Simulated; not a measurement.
# Ge(CN)2H2 (C2H2GeN2): one molecule under many settings, part 2 of 2

Gaussian basis; the settings change from run to run. Earlier steps stand in the parts before.

## 9. B97M-V/6-31G

Options: atoms shaken by 0.03 Å.

in.yaml

```yaml
crystal:
  periodic: [false, false, false]
  atoms:
    - {symbol: Ge, position_ang: [-0.435283, 0.020096, -0.324384]}
    - {symbol: C, position_ang: [-0.492278, -0.040766, 1.611710]}
    - {symbol: N, position_ang: [-0.461735, 0.000937, 2.728488]}
    - {symbol: C, position_ang: [1.304130, -0.045947, -0.902427]}
    - {symbol: N, position_ang: [2.390230, 0.000597, -1.270790]}
    - {symbol: H, position_ang: [-1.212499, 1.288805, -0.816103]}
    - {symbol: H, position_ang: [-1.182349, -1.190929, -0.858263]}
basis:
  gaussian: {orbitals: 6-31G}
hamiltonian: {xc: {name: B97M-V}}
scf: {omitted_lower_state_checks: [starts]}
output: {forces: true}
```

Command:

```
$ dft run in.yaml --threads 2 --pin off --events-out ev --progress --plain --max-ram 4352MiB
```

Log:

```text
Functional definition: B97M-V
  name "B97M-V"
  cite "Mardirossian & Head-Gordon, J. Chem. Phys. 142, 074111 (2015) doi:10.1063/1.4907719"
  cite "Becke, J. Chem. Phys. 107, 8554 (1997) doi:10.1063/1.475007"
  cite "Vydrov & Van Voorhis, J. Chem. Phys. 133, 244103 (2010) doi:10.1063/1.3521275"
  # Of w^i u^j: cxij and so on, Table III.
  parameter cx00 = 1.000
  parameter cx01 = 1.308
  parameter cx02 = 1.901
  parameter cx10 = 0.416
  parameter cx11 = 3.070
  parameter css00 = 1.000
  parameter css02 = -1.855
  parameter css10 = -5.668
  parameter css32 = -20.497
  parameter css42 = -20.364
  parameter cos00 = 1.000
  parameter cos01 = 1.573
  parameter cos03 = -6.298
  parameter cos10 = 2.535
  parameter cos32 = -6.427
  parameter b = 6.0
  parameter c = 0.01
  gx(w, u) = cx00 + cx01*u + cx02*u^2 + (cx10 + cx11*u)*w
  gss(w, u) = css00 + css02*u^2 + css10*w + (css32*w^3 + css42*w^4)*u^2
  gos(w, u) = cos00 + cos01*u + cos03*u^3 + cos10*w + cos32*w^3*u^2
  exchange = spin_sum(e_x_unif_s*gx(b97_w, b97_u_x))
  correlation = spin_sum(e_c_pw_mod_same_spin*gss(b97_w, b97_u_same))
      + integral(e_c_pw_mod_opposite_spin*gos(b97_w_opposite, b97_u_opposite)) + vv10(b, c)
these checks for a lower state are left out or cut short: starts
832 factors; integrals over basis functions are off by at most 3.8e-4 eV
mean field evaluation 1: about -61574.9545 eV, gradient 5.0e1 eV
mean field evaluation 2: about -61552.6084 eV, gradient 1.1e2 eV
mean field evaluation 4: about -61580.7072 eV, gradient 4.7e0 eV
mean field evaluation 8: about -61580.7539 eV, gradient 2.3e-1 eV
mean field evaluation 16: about -61580.7540 eV, gradient 1.1e-5 eV
mean field -61580.75400289 eV, -2263.0509686720 hartree, gradient 1.1e-5 eV, S^2 0.000000; 0 other end points of the search recorded, 0 dependent functions left out
the calculation of the forces begins
reference -61580.75405030 eV, -2263.0509704142 hartree; 30, 30 occupied and 39, 39 virtual orbitals, 832 factors
Total energy: -61580.75405030 eV, -2263.0509704142 hartree
Atom 0 at    -0.435283     0.020096    -0.324384 Å, force    -2.205021     0.248675     0.619990 eV/Å
Atom 1 at    -0.492278    -0.040766     1.611710 Å, force     0.125558    -0.053181    -8.363307 eV/Å
Atom 2 at    -0.461735     0.000937     2.728488 Å, force     0.098498     0.189660     7.826070 eV/Å
Atom 3 at     1.304130    -0.045947    -0.902427 Å, force    -1.559459     0.161488     0.715181 eV/Å
Atom 4 at     2.390230     0.000597    -1.270790 Å, force     3.014209     0.007070    -1.054662 eV/Å
Atom 5 at    -1.212499     1.288805    -0.816103 Å, force     0.534198    -0.316932     0.256786 eV/Å
Atom 6 at    -1.182349    -1.190929    -0.858263 Å, force    -0.007984    -0.236779    -0.000059 eV/Å
Dipole moment:    -0.515642     0.018930    -0.485563 e Å
Checks for a lower state left out: starts
```

It took 4.2 s on 2 threads of Arm Neoverse V2, shared host.

Largest force 8.364 eV/Å, dipole 3.40 D.

## 10. B97M-V/aug-cc-pVDZ

Set apart from the defaults: a point charge of 0.50 e beside it, the search for lower states set to off.

in.yaml

```yaml
crystal:
  periodic: [false, false, false]
  atoms:
    - {symbol: Ge, position_ang: [-0.498186, 0.013607, -0.356473]}
    - {symbol: C, position_ang: [-0.453279, -0.013593, 1.558378]}
    - {symbol: N, position_ang: [-0.467219, -0.022997, 2.722258]}
    - {symbol: C, position_ang: [1.326944, -0.014216, -0.937525]}
    - {symbol: N, position_ang: [2.426037, -0.030344, -1.320432]}
    - {symbol: H, position_ang: [-1.141794, 1.314908, -0.814510]}
    - {symbol: H, position_ang: [-1.192504, -1.247365, -0.851707]}
basis:
  gaussian: {orbitals: aug-cc-pVDZ, point_charges: [{charge: 0.50, position_ang: [6.956, -0.155, -0.807]}]}
hamiltonian: {xc: {name: B97M-V}}
scf: {lower_state_search: off}
output: {forces: true}
```

Same command.

Log:

```text
Functional definition: B97M-V
  name "B97M-V"
  cite "Mardirossian & Head-Gordon, J. Chem. Phys. 142, 074111 (2015) doi:10.1063/1.4907719"
  cite "Becke, J. Chem. Phys. 107, 8554 (1997) doi:10.1063/1.475007"
  cite "Vydrov & Van Voorhis, J. Chem. Phys. 133, 244103 (2010) doi:10.1063/1.3521275"
  # Of w^i u^j: cxij and so on, Table III.
  parameter cx00 = 1.000
  parameter cx01 = 1.308
  parameter cx02 = 1.901
  parameter cx10 = 0.416
  parameter cx11 = 3.070
  parameter css00 = 1.000
  parameter css02 = -1.855
  parameter css10 = -5.668
  parameter css32 = -20.497
  parameter css42 = -20.364
  parameter cos00 = 1.000
  parameter cos01 = 1.573
  parameter cos03 = -6.298
  parameter cos10 = 2.535
  parameter cos32 = -6.427
  parameter b = 6.0
  parameter c = 0.01
  gx(w, u) = cx00 + cx01*u + cx02*u^2 + (cx10 + cx11*u)*w
  gss(w, u) = css00 + css02*u^2 + css10*w + (css32*w^3 + css42*w^4)*u^2
  gos(w, u) = cos00 + cos01*u + cos03*u^3 + cos10*w + cos32*w^3*u^2
  exchange = spin_sum(e_x_unif_s*gx(b97_w, b97_u_x))
  correlation = spin_sum(e_c_pw_mod_same_spin*gss(b97_w, b97_u_same))
      + integral(e_c_pw_mod_opposite_spin*gos(b97_w_opposite, b97_u_opposite)) + vv10(b, c)
these checks for a lower state are left out or cut short: stability, starts, cluster_reference, orbital_swaps, neighbouring_geometries, increment
1469 factors; their error is unknown
mean field evaluation 1: about -61583.9208 eV, gradient 5.9e1 eV
mean field evaluation 2: about -61550.6420 eV, gradient 1.3e2 eV
mean field evaluation 4: about -61592.1684 eV, gradient 8.7e0 eV
mean field evaluation 8: about -61592.3496 eV, gradient 5.1e-2 eV
mean field evaluation 16: about -61592.3055 eV, gradient 3.0e-5 eV
mean field -61592.30551102 eV, -2263.4754787660 hartree, gradient 3.3e-6 eV, S^2 0.000000; 0 other end points of the search recorded, 0 dependent functions left out
the calculation of the forces begins
reference -61592.30562552 eV, -2263.4754829737 hartree; 30, 30 occupied and 116, 116 virtual orbitals, 1469 factors
Total energy: -61592.30562552 eV, -2263.4754829737 hartree
Atom 0 at    -0.498186     0.013607    -0.356473 Å, force    -0.335650     0.004602     0.015814 eV/Å
Atom 1 at    -0.453279    -0.013593     1.558378 Å, force     0.030369     0.003975     0.261439 eV/Å
Atom 2 at    -0.467219    -0.022997     2.722258 Å, force     0.018673    -0.003402    -0.212115 eV/Å
Atom 3 at     1.326944    -0.014216    -0.937525 Å, force     0.457549    -0.006650    -0.148883 eV/Å
Atom 4 at     2.426037    -0.030344    -1.320432 Å, force    -0.181554     0.000929     0.115639 eV/Å
Atom 5 at    -1.141794     1.314908    -0.814510 Å, force     0.035424    -0.005202    -0.011768 eV/Å
Atom 6 at    -1.192504    -1.247365    -0.851707 Å, force     0.035562     0.003887    -0.010923 eV/Å
Dipole moment:    -0.802342     0.020693    -0.456450 e Å
Checks for a lower state left out: stability, starts, cluster_reference, orbital_swaps, neighbouring_geometries, increment
```

Wall time 5.5 s (2 threads of Arm Neoverse V2, shared host).

Largest force 0.481 eV/Å, dipole 4.43 D.

## 11. BLYP/cc-pVTZ

Options: a grid of angular degree 23, D3(BJ) with three-body dispersion.

in.yaml: that of step 10 with these lines changed.

```diff
@@ -11,5 +11,5 @@
 basis:
-  gaussian: {orbitals: aug-cc-pVDZ, point_charges: [{charge: 0.50, position_ang: [6.956, -0.155, -0.807]}]}
-hamiltonian: {xc: {name: B97M-V}}
-scf: {lower_state_search: off}
+  gaussian: {orbitals: cc-pVTZ, final_grid: {core_spheres: 8, valence_spheres: 7, degree: 23}}
+hamiltonian: {xc: {name: BLYP}, dispersion: d3bjatm}
+scf: {omitted_lower_state_checks: [starts]}
 output: {forces: true}
```

Launched as before.

Log:

```text
Functional definition: BLYP
  name "BLYP"
  cite "Becke, Phys. Rev. A 38, 3098 (1988) doi:10.1103/PhysRevA.38.3098"
  cite "Lee, Yang & Parr, Phys. Rev. B 37, 785 (1988) doi:10.1103/PhysRevB.37.785"
  parameter beta = 0.0042
  parameter a = 0.04918
  parameter b = 0.132
  parameter c = 0.2533
  parameter d = 0.349
  exchange = b88_x(beta = beta)
  correlation = lyp_c(a = a, b = b, c = c, d = d)
these checks for a lower state are left out or cut short: starts
1155 factors; their error is unknown
mean field evaluation 1: about -61595.8942 eV, gradient 7.4e1 eV
mean field evaluation 2: about -61531.6674 eV, gradient 1.7e2 eV
mean field evaluation 4: about -61605.8202 eV, gradient 2.1e1 eV
mean field evaluation 8: about -61606.6877 eV, gradient 8.1e-2 eV
mean field evaluation 16: about -61606.6687 eV, gradient 3.7e-5 eV
mean field -61606.66866431 eV, -2264.0033149134 hartree, gradient 3.7e-5 eV, S^2 0.000000; 0 other end points of the search recorded, 0 dependent functions left out
the calculation of the forces begins
reference -61606.66892115 eV, -2264.0033243524 hartree; 30, 30 occupied and 161, 161 virtual orbitals, 1155 factors
Total energy: -61607.00769272 eV, -2264.0157739778 hartree
Atom 0 at    -0.498186     0.013607    -0.356473 Å, force    -0.163490     0.002503    -0.119420 eV/Å
Atom 1 at    -0.453279    -0.013593     1.558378 Å, force    -0.016378     0.002023     0.425410 eV/Å
Atom 2 at    -0.467219    -0.022997     2.722258 Å, force     0.009969    -0.004279    -0.083435 eV/Å
Atom 3 at     1.326944    -0.014216    -0.937525 Å, force     0.400394    -0.005704    -0.142415 eV/Å
Atom 4 at     2.426037    -0.030344    -1.320432 Å, force    -0.078110     0.000966     0.029062 eV/Å
Atom 5 at    -1.141794     1.314908    -0.814510 Å, force    -0.073518     0.136058    -0.053058 eV/Å
Atom 6 at    -1.192504    -1.247365    -0.851707 Å, force    -0.078867    -0.131566    -0.056144 eV/Å
Dipole moment:    -0.669932     0.018084    -0.479629 e Å
Checks for a lower state left out: starts
```

Run time: 1.5 s. Hardware: 2 threads of Arm Neoverse V2, shared host.

Largest force 0.426 eV/Å, dipole 3.96 D.

## 12. CCSDT/STO-3G

in.yaml: that of step 11 with these lines changed.

```diff
@@ -11,5 +11,4 @@
 basis:
-  gaussian: {orbitals: cc-pVTZ, final_grid: {core_spheres: 8, valence_spheres: 7, degree: 23}}
-hamiltonian: {xc: {name: BLYP}, dispersion: d3bjatm}
-scf: {omitted_lower_state_checks: [starts]}
-output: {forces: true}
+  gaussian: {orbitals: STO-3G}
+hamiltonian: {xc: {name: HF}}
+correlation: {method: ccsdt}
```

Launched as before.

Log:

```text
Functional definition: HF
  name "HF"
  cite "Fock, Z. Phys. 61, 126 (1930) doi:10.1007/BF01340294"
  parent pbe
  exchange = exact_x
  correlation = 0
671 factors; integrals over basis functions are off by at most 5.7e-8 eV
mean field evaluation 1: about -60817.2967 eV, gradient 4.6e1 eV
mean field evaluation 2: about -60817.3110 eV, gradient 4.6e1 eV
mean field evaluation 4: about -60823.2661 eV, gradient 2.9e0 eV
mean field evaluation 8: about -60823.3112 eV, gradient 5.7e-2 eV
mean field evaluation 16: about -60823.3042 eV, gradient 6.1e-1 eV
mean field -60823.31118232 eV, -2235.2154584293 hartree, gradient 2.2e-6 eV, S^2 0.000000; 0 other end points of the search recorded, 0 dependent functions left out; unrestricted orbitals would lower it
13 core orbitals not correlated: weight in the atoms' cores, before any rotation towards them, 1.000 or more for the frozen orbitals, at most 0.000 for the correlated occupied ones
reference -60823.31118232 eV, -2235.2154584293 hartree; 17, 17 occupied and 10, 10 virtual orbitals, 671 factors
second order -9.36979976 eV of doubles, -0.00000000 eV of singles
cycle   1  -9.22662248 eV  change    1.4e-1 eV  update   9.5e-2
cycle   2  -9.67368550 eV  change   -4.5e-1 eV  update   4.3e-2
cycle   3  -9.93109276 eV  change   -2.6e-1 eV  update   2.3e-2
cycle   4  -9.93546702 eV  change   -4.4e-3 eV  update   7.8e-3
cycle   5  -9.94801282 eV  change   -1.3e-2 eV  update   4.5e-3
cycle   6  -9.95569871 eV  change   -7.7e-3 eV  update   2.5e-3
cycle   7  -9.95631041 eV  change   -6.1e-4 eV  update   9.6e-4
cycle   8  -9.95620589 eV  change    1.0e-4 eV  update   4.5e-4
cycle   9  -9.95621532 eV  change   -9.4e-6 eV  update   3.7e-4
cycle  10  -9.95625132 eV  change   -3.6e-5 eV  update   2.1e-4
cycle  11  -9.95625581 eV  change   -4.5e-6 eV  update   9.3e-5
cycle  12  -9.95624971 eV  change    6.1e-6 eV  update   4.8e-5
cycle  13  -9.95624480 eV  change    4.9e-6 eV  update   1.8e-5
cycle  14  -9.95624351 eV  change    1.3e-6 eV  update   9.7e-6
cycle  15  -9.95624189 eV  change    1.6e-6 eV  update   5.1e-6
cycle  16  -9.95624108 eV  change    8.1e-7 eV  update   1.5e-6
Total energy: -60833.26742340 eV, -2235.5813435403 hartree
```

It took 2.7 s on 2 threads of Arm Neoverse V2, shared host.

T1 0.005.

## 13. B97/cc-pVTZ

in.yaml: that of step 12 with these lines changed.

```diff
@@ -11,4 +11,4 @@
 basis:
-  gaussian: {orbitals: STO-3G}
-hamiltonian: {xc: {name: HF}}
-correlation: {method: ccsdt}
+  gaussian: {orbitals: cc-pVTZ}
+hamiltonian: {xc: {name: B97}}
+scf: {omitted_lower_state_checks: [starts]}
```

Same command.

Log:

```text
Functional definition: B97
  name "B97"
  cite "Becke, J. Chem. Phys. 107, 8554 (1997) doi:10.1063/1.475007"
  parameter cx = 0.1943
  parameter cx0 = 0.8094
  parameter cx1 = 0.5073
  parameter cx2 = 0.7481
  parameter css0 = 0.1737
  parameter css1 = 2.3487
  parameter css2 = -2.4868
  parameter cos0 = 0.9454
  parameter cos1 = 0.7471
  parameter cos2 = -4.5961
  exchange = spin_sum(e_x_unif_s*poly(b97_u_x, cx0, cx1, cx2)) + cx*exact_x
  correlation = spin_sum(e_c_pw_same_spin*poly(b97_u_same, css0, css1, css2))
      + integral(e_c_pw_opposite_spin*poly(b97_u_opposite, cos0, cos1, cos2))
these checks for a lower state are left out or cut short: starts
1205 factors; their error is unknown
mean field evaluation 1: about -61594.0326 eV, gradient 6.2e1 eV
mean field evaluation 2: about -61569.6798 eV, gradient 1.2e2 eV
mean field evaluation 4: about -61601.4538 eV, gradient 6.3e0 eV
mean field evaluation 8: about -61601.6860 eV, gradient 3.2e-1 eV
mean field evaluation 16: about -61601.6861 eV, gradient 3.3e-5 eV
mean field -61601.68610681 eV, -2263.8202093027 hartree, gradient 3.3e-5 eV, S^2 0.000000; 0 other end points of the search recorded, 0 dependent functions left out
reference -61601.68612920 eV, -2263.8202101256 hartree; 30, 30 occupied and 161, 161 virtual orbitals, 1205 factors
Total energy: -61601.68612920 eV, -2263.8202101256 hartree
Checks for a lower state left out: starts
```

Wall time 5.5 s (2 threads of Arm Neoverse V2, shared host).

## 14. All runs side by side

| level | charge | multiplicity | geometry | functions | energy (eV) | time |
| --- | --- | --- | --- | --- | --- | --- |
| PBEsol/def2-TZVPP | 0 | 1 | relaxed | 200 | -61529.899 | 1.2 s |
| PBE0/x2c-TZVPPall | 0 | 1 | relaxed | 200 | -62187.683 | 3.4 s |
| wPBEh/def2-TZVPP | 0 | 1 | relaxed | 200 | -61592.360 | 4.7 s |
| PBE-QIDH/STO-3G | 0 | 1 | relaxed | 40 | -60866.424 | 1.6 s |
| BHLYP/cc-pVTZ-DK | -1 | 2 | shaken | 191 | -62196.040 | 11 s |
| wB97X/def2-TZVP | 1 | 2 | relaxed | 184 | -61592.240 | 17 s |
| LC-wPBE/pcseg-2 | 0 | 1 | relaxed, point charge | 191 | -61596.574 | 2.9 s |
| B97M-V/6-31G | 0 | 1 | shaken | 69 | -61580.754 | 4.2 s |
| B97M-V/aug-cc-pVDZ | 0 | 1 | relaxed, point charge | 146 | -61592.306 | 5.5 s |
| BLYP/cc-pVTZ | 0 | 1 | relaxed | 191 | -61607.008 | 1.5 s |
| CCSDT/STO-3G | 0 | 1 | relaxed | 40 | -60833.267 | 2.7 s |
| B97/cc-pVTZ | 0 | 1 | relaxed | 191 | -61601.686 | 5.5 s |

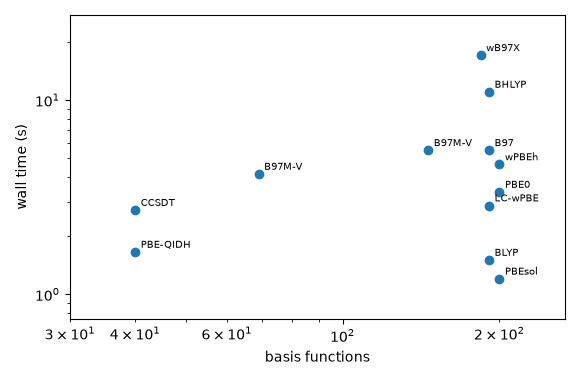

Wall time against the number of basis functions (shared host).

## 15. Results

What follows sums up all 2 parts.

| quantity | value |
| --- | --- |
| runs | 12 |
| quickest | PBEsol/def2-TZVPP, 1.2 s |
| slowest | wB97X/def2-TZVP, 17 s |
| spread of total energies, same state and geometry | 1354.4 eV |
| dipole, same state and geometry | 3.74 to 4.15 D |

**Reading.** Run time spans a factor of 14, from PBEsol/def2-TZVPP to wB97X/def2-TZVP. The jobs differ in tasks and options as well as level. Total energies at one charge and spin differ by 1354 eV between levels, so only differences within one level mean anything. Some of these runs are scalar-relativistic and others not, which shifts the totals of all-electron atoms past neon by eV; core potentials, where a basis has them, take the core out of the total altogether. At the r2SCAN-D4/def2-SVP geometry and in the same state, runs without warnings or point charges leave forces up to 5.86 eV/Å (PBE-QIDH/STO-3G), against 8.4 eV/Å where the atoms were moved. At that geometry and state the dipole changes by 11 % between the lowest and highest value.
